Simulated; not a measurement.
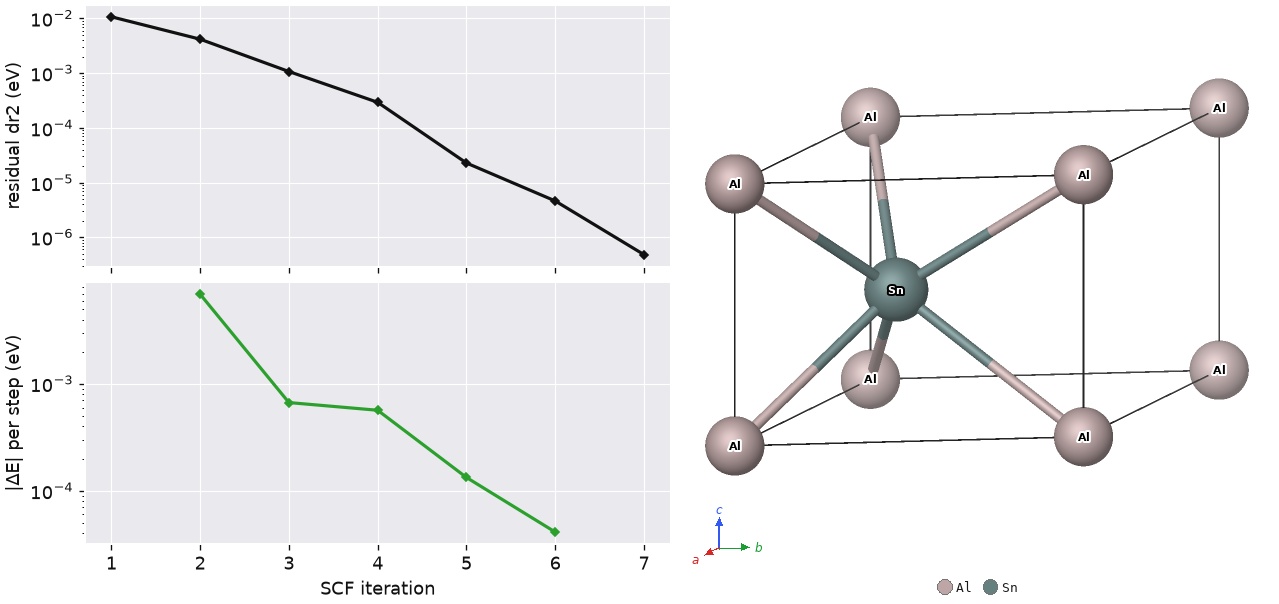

Beside the plot: the structure in its conventional cell.

The plot shows the SCF iterations of a calculation: density residual dr2, step-to-step change of the Harris–Foulkes energy. Energy differences below 3 × 10⁻⁶ eV aren't drawn. The starting density is a sum of atomic densities corrected by a trained network.

Program: an electronic-structure code.

```
crystal:
  lattice:
    - [-4.1954242044, 0.0, 3.195137891]
    - [4.1954242044, 0.0, 3.195137891]
    - [0.0, 7.2666878814, 0.0]
  atoms:
    - { symbol: Al, position: [0.75, 0.25, 0.5] }
    - { symbol: Al, position: [0.25, 0.75, 0.5] }
    - { symbol: Al, position: [0.5, 0.5, 0.0] }
    - { symbol: Al, position: [0.0, 0.0, 0.0] }
    - { symbol: Sn, position: [0.25, 0.25, 0.3333333333] }
    - { symbol: Sn, position: [0.75, 0.75, 0.3333333333] }
    - { symbol: Sn, position: [0.0, 0.5, 0.8333333333] }
    - { symbol: Sn, position: [0.5, 0.0, 0.8333333333] }
basis:
  ecutwfc: 420
kpoints:
  mp_grid: { grid: [12, 12, 8] }
hamiltonian:
  xc: pbesol
scf:
  occupations: { method: gaussian, width: 0.15 }
output:
  forces: true
  stress: true
  eigenvalues: true
```

How did this run end?

It did not finish: the time limit cut it off after 7 iterations. The residual is still falling at the last step (down to 5 × 10⁻⁷).

What is the residual at the start and at the end?

It starts near 0.01 and ends near 5 × 10⁻⁷ eV.

The PBEsol single point behind this (8 atoms in its input) was stopped at its time limit after 59 s of wall time on one thread (processor not recorded). The program was a development build.
